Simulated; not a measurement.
Run report: In2H4F2, molecular dynamics (part 1 of 2)

System: In2H4F2, SMILES [F+]1[InH2-][F+][InH2-]1.
Method: RKS BLYP/def2-SVP.

The geometry comes from this level: PBE0-D4/def2-TZVP. Figures and captions count atoms from 1; the log counts them from 0 in places.

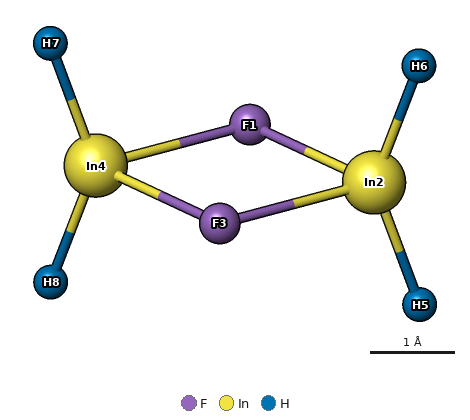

The input geometry (ball-and-stick view, seen at a tilt; atoms are numbered from 1 in the order of the input). Sticks mark near contacts. Bond lengths as drawn: F–In 2.14 Å and H–In 1.70 Å.

Input file:
```yaml
crystal:
  periodic: [false, false, false]
  atoms:
    - {symbol: F, position_ang: [-0.829991, 0.149836, 1.016064]}
    - {symbol: In, position_ang: [0.137110, 1.674666, -0.134190]}
    - {symbol: F, position_ang: [0.828431, -0.149811, -1.017345]}
    - {symbol: In, position_ang: [-0.137032, -1.674697, 0.134256]}
    - {symbol: H, position_ang: [-1.061845, 2.240767, -1.195678]}
    - {symbol: H, position_ang: [1.426533, 2.197768, 0.839733]}
    - {symbol: H, position_ang: [1.062464, -2.238235, 1.196490]}
    - {symbol: H, position_ang: [-1.425659, -2.200274, -0.839340]}
basis:
  gaussian: {orbitals: def2-SVP}
hamiltonian: {xc: {name: BLYP}}
md: {timestep: 0.5 fs, n_steps: 30, ensemble: nvt_langevin, temperature: 1500, initial_velocities: maxwell_boltzmann, friction: 0.01, seed: 642}
```

Hardware: 4 threads of Intel Xeon, 31 GiB of memory available, shared host.

Launch command:
```bash
dft run in.yaml --threads 4 --pin off --events-out ev --progress --plain --max-ram 10444MiB
```

The program's output:
```
Functional definition: BLYP
  name "BLYP"
  cite "Becke, Phys. Rev. A 38, 3098 (1988) doi:10.1103/PhysRevA.38.3098"
  cite "Lee, Yang & Parr, Phys. Rev. B 37, 785 (1988) doi:10.1103/PhysRevB.37.785"
  parameter beta = 0.0042
  parameter a = 0.04918
  parameter b = 0.132
  parameter c = 0.2533
  parameter d = 0.349
  exchange = b88_x(beta = beta)
  correlation = lyp_c(a = a, b = b, c = c, d = d)
1160 factors; their error is unknown
mean field evaluation 1: about -15835.3234 eV, gradient 5.6e1 eV
mean field evaluation 2: about -15809.2233 eV, gradient 1.4e2 eV
mean field evaluation 4: about -15840.8776 eV, gradient 4.1e0 eV
mean field evaluation 8: about -15840.9148 eV, gradient 2.6e-2 eV
mean field evaluation 16: about -15840.8861 eV, gradient 7.1e-5 eV
mean field -15840.88612264 eV, -582.1418276687 hartree, gradient 7.1e-5 eV, S^2 0.000000; 0 other end points of the search recorded, 0 dependent functions left out
the calculation of the forces begins
reference -15840.88654318 eV, -582.1418431234 hartree; 32, 32 occupied and 68, 68 virtual orbitals, 1160 factors
md step     0: t =     0.00 fs  T =  1312.5 K  F+E_penalty+E_count = -15840.88612264 eV  E_kin = 1.357230 eV  (25 SCF iters)
these checks for a lower state are left out or cut short: starts, cluster_reference, orbital_swaps, neighbouring_geometries, increment
1160 factors; their error is unknown
mean field -15840.86189333 eV, -582.1409372579 hartree, gradient 2.7e-5 eV, S^2 0.000000; 0 other end points of the search recorded, 0 dependent functions left out
the calculation of the forces begins
reference -15840.86231418 eV, -582.1409527241 hartree; 32, 32 occupied and 68, 68 virtual orbitals, 1160 factors
md step     1: t =     0.50 fs  T =  1315.2 K  F+E_penalty+E_count = -15840.86189333 eV  E_kin = 1.360053 eV  (28 SCF iters)
[... from here on the SCF iterations and repeated set-up lines of each step are left out, up to the last step ...]
md step     2: t =     1.00 fs  T =  1285.8 K  F+E_penalty+E_count = -15840.82826772 eV  E_kin = 1.329604 eV  (28 SCF iters)
md step     3: t =     1.50 fs  T =  1176.2 K  F+E_penalty+E_count = -15840.78819082 eV  E_kin = 1.216304 eV  (28 SCF iters)
md step     4: t =     2.00 fs  T =  1200.4 K  F+E_penalty+E_count = -15840.74816652 eV  E_kin = 1.241267 eV  (28 SCF iters)
md step     5: t =     2.50 fs  T =  1164.5 K  F+E_penalty+E_count = -15840.71270644 eV  E_kin = 1.204218 eV  (28 SCF iters)
md step     6: t =     3.00 fs  T =  1157.6 K  F+E_penalty+E_count = -15840.68598287 eV  E_kin = 1.197035 eV  (28 SCF iters)
md step     7: t =     3.50 fs  T =  1118.7 K  F+E_penalty+E_count = -15840.67031877 eV  E_kin = 1.156783 eV  (28 SCF iters)
md step     8: t =     4.00 fs  T =  1048.0 K  F+E_penalty+E_count = -15840.66420596 eV  E_kin = 1.083738 eV  (28 SCF iters)
md step     9: t =     4.50 fs  T =  1112.1 K  F+E_penalty+E_count = -15840.67161373 eV  E_kin = 1.150045 eV  (29 SCF iters)
md step    10: t =     5.00 fs  T =  1191.7 K  F+E_penalty+E_count = -15840.68707852 eV  E_kin = 1.232325 eV  (29 SCF iters)
md step    11: t =     5.50 fs  T =  1257.5 K  F+E_penalty+E_count = -15840.70114114 eV  E_kin = 1.300405 eV  (29 SCF iters)
md step    12: t =     6.00 fs  T =  1385.4 K  F+E_penalty+E_count = -15840.70977914 eV  E_kin = 1.432651 eV  (30 SCF iters)
md step    13: t =     6.50 fs  T =  1482.6 K  F+E_penalty+E_count = -15840.71101771 eV  E_kin = 1.533132 eV  (29 SCF iters)
md step    14: t =     7.00 fs  T =  1509.4 K  F+E_penalty+E_count = -15840.70043256 eV  E_kin = 1.560820 eV  (29 SCF iters)
md step    15: t =     7.50 fs  T =  1480.1 K  F+E_penalty+E_count = -15840.67699236 eV  E_kin = 1.530492 eV  (30 SCF iters)
md step    16: t =     8.00 fs  T =  1498.5 K  F+E_penalty+E_count = -15840.64454904 eV  E_kin = 1.549611 eV  (30 SCF iters)
md step    17: t =     8.50 fs  T =  1420.2 K  F+E_penalty+E_count = -15840.60269137 eV  E_kin = 1.468637 eV  (28 SCF iters)
md step    18: t =     9.00 fs  T =  1357.8 K  F+E_penalty+E_count = -15840.55272593 eV  E_kin = 1.404078 eV  (30 SCF iters)
md step    19: t =     9.50 fs  T =  1280.9 K  F+E_penalty+E_count = -15840.49847609 eV  E_kin = 1.324602 eV  (31 SCF iters)
md step    20: t =    10.00 fs  T =  1313.7 K  F+E_penalty+E_count = -15840.44206572 eV  E_kin = 1.358481 eV  (31 SCF iters)
md step    21: t =    10.50 fs  T =  1307.4 K  F+E_penalty+E_count = -15840.38508560 eV  E_kin = 1.351936 eV  (31 SCF iters)
md step    22: t =    11.00 fs  T =  1286.2 K  F+E_penalty+E_count = -15840.33107497 eV  E_kin = 1.329987 eV  (30 SCF iters)
md step    23: t =    11.50 fs  T =  1191.3 K  F+E_penalty+E_count = -15840.27945639 eV  E_kin = 1.231921 eV  (30 SCF iters)
md step    24: t =    12.00 fs  T =  1134.7 K  F+E_penalty+E_count = -15840.23094277 eV  E_kin = 1.173411 eV  (30 SCF iters)
md step    25: t =    12.50 fs  T =  1091.5 K  F+E_penalty+E_count = -15840.18973136 eV  E_kin = 1.128723 eV  (30 SCF iters)
md step    26: t =    13.00 fs  T =  1114.4 K  F+E_penalty+E_count = -15840.15426547 eV  E_kin = 1.152410 eV  (31 SCF iters)
md step    27: t =    13.50 fs  T =  1185.2 K  F+E_penalty+E_count = -15840.12295935 eV  E_kin = 1.225631 eV  (31 SCF iters)
md step    28: t =    14.00 fs  T =  1099.3 K  F+E_penalty+E_count = -15840.09821887 eV  E_kin = 1.136774 eV  (30 SCF iters)
md step    29: t =    14.50 fs  T =  1088.3 K  F+E_penalty+E_count = -15840.08329577 eV  E_kin = 1.125375 eV  (31 SCF iters)
these checks for a lower state are left out or cut short: starts, cluster_reference, orbital_swaps, neighbouring_geometries, increment
1160 factors; their error is unknown
mean field -15840.07884650 eV, -582.1121608177 hartree, gradient 1.9e-5 eV, S^2 0.000000; 0 other end points of the search recorded, 0 dependent functions left out
the calculation of the forces begins
reference -15840.07926674 eV, -582.1121762612 hartree; 32, 32 occupied and 68, 68 virtual orbitals, 1160 factors
1160 factors; their error is unknown
mean field evaluation 256: about -15840.1077 eV, gradient 2.8e-1 eV
mean field -15840.07884650 eV, -582.1121608177 hartree, gradient 1.8e-5 eV, S^2 0.000000; 1 other end points of the search recorded, 0 dependent functions left out
the calculation of the forces begins
reference -15840.07926674 eV, -582.1121762612 hartree; 32, 32 occupied and 68, 68 virtual orbitals, 1160 factors
md step    30: t =    15.00 fs  T =  1066.1 K  F+E_penalty+E_count = -15840.07884650 eV  E_kin = 1.102484 eV  (29 SCF iters)
```

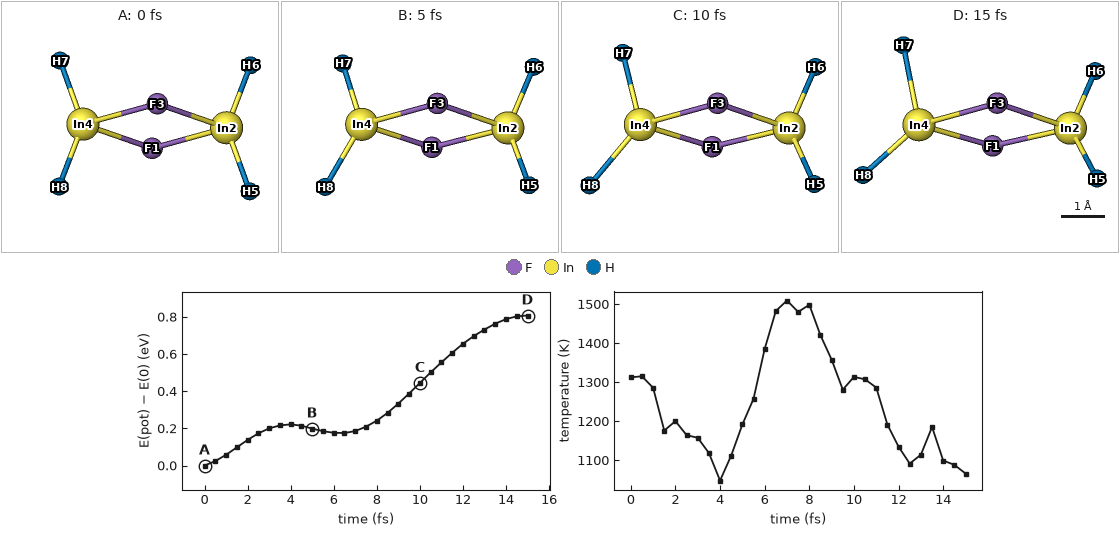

Frames of the molecular dynamics (ball-and-stick, seen at a tilt) above the curves, on which the letters mark them. The trajectory kept here has 31 frames over 15 fs. The temperature starts at 1312 K, ranges from 1048 to 1509 K and averages 1245 K over the second half. The potential energy ends 0.807 eV above its first value. After an unweighted best fit of the last frame on the first, the root-mean-square displacement is 0.45 Å, and H8 has moved furthest (0.87 Å).

```
Total energy: -15840.07926674 eV, -582.1121762612 hartree
Atom 0 at    -0.815352     0.128268     0.917001 Å, force    -0.670142     0.031744     0.132269 eV/Å
Atom 1 at     0.132363     1.769725    -0.096654 Å, force     0.269568    -0.135013    -1.348148 eV/Å
Atom 2 at     0.912936    -0.130330    -0.980409 Å, force    -0.375642    -0.376242     0.037880 eV/Å
Atom 3 at    -0.154931    -1.764386     0.096572 Å, force     1.843186    -0.157904     1.552498 eV/Å
Atom 4 at    -0.489158     2.330948    -1.733525 Å, force     0.020421    -0.233647     1.020673 eV/Å
Atom 5 at     1.155831     2.346778     1.158655 Å, force     0.005318     0.084852     0.135397 eV/Å
Atom 6 at     1.352284    -2.203565     1.325276 Å, force    -1.119290     0.330734    -1.068286 eV/Å
Atom 7 at    -1.450982    -2.954236    -0.074337 Å, force     0.026581     0.455476    -0.462283 eV/Å
Dipole moment:    -0.272191     0.152682    -0.151855 e Å
```

Trajectory as extended XYZ (Å, eV, eV/Å), 31 frames, from step=0 to step=30:
```
8
Properties=species:S:1:pos:R:3:forces:R:3 step=0 time_fs=0.0 energy=-15840.88612 temperature=1312.5
F    -0.8300    0.1498    1.0161   -0.3549   0.0601   0.4347
In    0.1371    1.6747   -0.1342    0.0420   0.4861  -0.0416
F     0.8284   -0.1498   -1.0173    0.3546  -0.0604  -0.4349
In   -0.1370   -1.6747    0.1343   -0.0419  -0.4856   0.0416
H    -1.0618    2.2408   -1.1957   -0.2468   0.1195  -0.2187
H     1.4265    2.1978    0.8397    0.2655   0.1108   0.2005
H     1.0625   -2.2382    1.1965    0.2471  -0.1192   0.2188
H    -1.4257   -2.2003   -0.8393   -0.2656  -0.1112  -0.2004
8
Properties=species:S:1:pos:R:3:forces:R:3 step=1 time_fs=0.5 energy=-15840.86189 temperature=1315.2
F    -0.8267    0.1475    1.0141   -0.3757   0.0873   0.4401
In    0.1364    1.6777   -0.1330    0.2263   0.3832   0.0879
F     0.8299   -0.1482   -1.0153    0.3414  -0.0862  -0.4270
In   -0.1372   -1.6774    0.1334   -0.1971  -0.3629  -0.1131
H    -1.0302    2.2248   -1.2105   -0.4327   0.2029  -0.3664
H     1.4186    2.2070    0.8461    0.2610   0.1062   0.2123
H     1.0476   -2.2299    1.1785    0.5006  -0.2221   0.4291
H    -1.4300   -2.2264   -0.8112   -0.3238  -0.1085  -0.2628
8
Properties=species:S:1:pos:R:3:forces:R:3 step=2 time_fs=1.0 energy=-15840.82827 temperature=1285.8
F    -0.8234    0.1451    1.0123   -0.3953   0.1142   0.4443
In    0.1355    1.6809   -0.1315    0.3633   0.2958   0.1796
F     0.8314   -0.1468   -1.0135    0.3248  -0.1065  -0.4156
In   -0.1374   -1.6801    0.1325   -0.3697  -0.2362  -0.2839
H    -1.0027    2.2101   -1.2284   -0.5648   0.2627  -0.4754
H     1.4112    2.2151    0.8532    0.2525   0.1037   0.2212
H     1.0349   -2.2222    1.1600    0.7654  -0.3284   0.6469
H    -1.4349   -2.2521   -0.7827   -0.3762  -0.1053  -0.3172
8
Properties=species:S:1:pos:R:3:forces:R:3 step=3 time_fs=1.5 energy=-15840.78819 temperature=1176.2
F    -0.8206    0.1432    1.0102   -0.4142   0.1387   0.4473
In    0.1348    1.6841   -0.1301    0.4657   0.2157   0.2432
F     0.8332   -0.1459   -1.0122    0.3054  -0.1220  -0.4004
In   -0.1376   -1.6828    0.1319   -0.5610  -0.1097  -0.4687
H    -0.9765    2.1974   -1.2478   -0.6633   0.3073  -0.5612
H     1.4033    2.2223    0.8608    0.2481   0.1042   0.2330
H     1.0242   -2.2138    1.1427    1.0322  -0.4349   0.8638
H    -1.4409   -2.2760   -0.7555   -0.4129  -0.0995  -0.3570
8
Properties=species:S:1:pos:R:3:forces:R:3 step=4 time_fs=2.0 energy=-15840.74817 temperature=1200.4
F    -0.8185    0.1413    1.0074   -0.4307   0.1622   0.4472
In    0.1345    1.6873   -0.1288    0.5433   0.1511   0.2898
F     0.8353   -0.1451   -1.0112    0.2842  -0.1375  -0.3820
In   -0.1379   -1.6857    0.1311   -0.7652  -0.0015  -0.6573
H    -0.9512    2.1870   -1.2687   -0.7288   0.3374  -0.6218
H     1.3952    2.2302    0.8700    0.2351   0.1012   0.2370
H     1.0155   -2.2063    1.1278    1.2789  -0.5310   1.0603
H    -1.4489   -2.3009   -0.7298   -0.4168  -0.0818  -0.3732
8
Properties=species:S:1:pos:R:3:forces:R:3 step=5 time_fs=2.5 energy=-15840.71271 temperature=1164.5
F    -0.8172    0.1393    1.0046   -0.4417   0.1847   0.4411
In    0.1343    1.6904   -0.1276    0.5836   0.1047   0.3047
F     0.8373   -0.1445   -1.0104    0.2618  -0.1533  -0.3617
In   -0.1384   -1.6888    0.1302   -0.9813   0.0848  -0.8429
H    -0.9278    2.1791   -1.2917   -0.7501   0.3483  -0.6405
H     1.3879    2.2387    0.8796    0.2133   0.0949   0.2337
H     1.0084   -2.2018    1.1145    1.5002  -0.6153   1.2321
H    -1.4590   -2.3279   -0.7052   -0.3858  -0.0489  -0.3666
8
Properties=species:S:1:pos:R:3:forces:R:3 step=6 time_fs=3.0 energy=-15840.68598 temperature=1157.6
F    -0.8165    0.1376    1.0022   -0.4482   0.2058   0.4281
In    0.1343    1.6935   -0.1265    0.5855   0.0734   0.2791
F     0.8393   -0.1442   -1.0095    0.2383  -0.1655  -0.3421
In   -0.1388   -1.6919    0.1292   -1.1896   0.1388  -1.0047
H    -0.9059    2.1741   -1.3170   -0.7296   0.3403  -0.6131
H     1.3823    2.2476    0.8877    0.1876   0.0876   0.2278
H     1.0041   -2.1970    1.1045    1.6754  -0.6794   1.3638
H    -1.4710   -2.3566   -0.6819   -0.3195  -0.0009  -0.3387
8
Properties=species:S:1:pos:R:3:forces:R:3 step=7 time_fs=3.5 energy=-15840.67032 temperature=1118.7
F    -0.8158    0.1359    0.9996   -0.4554   0.2266   0.4133
In    0.1344    1.6965   -0.1253    0.5411   0.0575   0.2002
F     0.8417   -0.1435   -1.0086    0.2129  -0.1818  -0.3230
In   -0.1391   -1.6949    0.1280   -1.3548   0.1538  -1.1217
H    -0.8860    2.1726   -1.3439   -0.6717   0.3143  -0.5391
H     1.3771    2.2563    0.8937    0.1720   0.0854   0.2306
H     1.0028   -2.1909    1.0994    1.7827  -0.7136   1.4384
H    -1.4843   -2.3866   -0.6590   -0.2268   0.0579  -0.2985
8
Properties=species:S:1:pos:R:3:forces:R:3 step=8 time_fs=4.0 energy=-15840.66421 temperature=1048.0
F    -0.8152    0.1342    0.9970   -0.4623   0.2469   0.3975
In    0.1346    1.6994   -0.1242    0.4839   0.0480   0.1005
F     0.8445   -0.1427   -1.0082    0.1836  -0.1992  -0.2999
In   -0.1393   -1.6978    0.1270   -1.4616   0.1341  -1.1882
H    -0.8676    2.1747   -1.3698   -0.6011   0.2808  -0.4452
H     1.3722    2.2645    0.8994    0.1593   0.0839   0.2346
H     1.0033   -2.1865    1.0993    1.8179  -0.7182   1.4546
H    -1.4980   -2.4175   -0.6366   -0.1197   0.1238  -0.2538
8
Properties=species:S:1:pos:R:3:forces:R:3 step=9 time_fs=4.5 energy=-15840.67161 temperature=1112.1
F    -0.8151    0.1326    0.9945   -0.4655   0.2648   0.3763
In    0.1347    1.7024   -0.1231    0.4417   0.0494   0.0083
F     0.8477   -0.1422   -1.0080    0.1508  -0.2122  -0.2721
In   -0.1396   -1.7006    0.1261   -1.4825   0.0771  -1.1794
H    -0.8514    2.1793   -1.3950   -0.5188   0.2413  -0.3338
H     1.3688    2.2732    0.9077    0.1216   0.0708   0.2141
H     1.0064   -2.1841    1.1051    1.7581  -0.6852   1.3947
H    -1.5111   -2.4497   -0.6152   -0.0052   0.1940  -0.2082
```

Time and hardware: the run behind this (8 atoms in its input) took 27 s of wall time on 4 threads of Intel Xeon Platinum 8488C. The machine was shared with other jobs. The program was a development build.
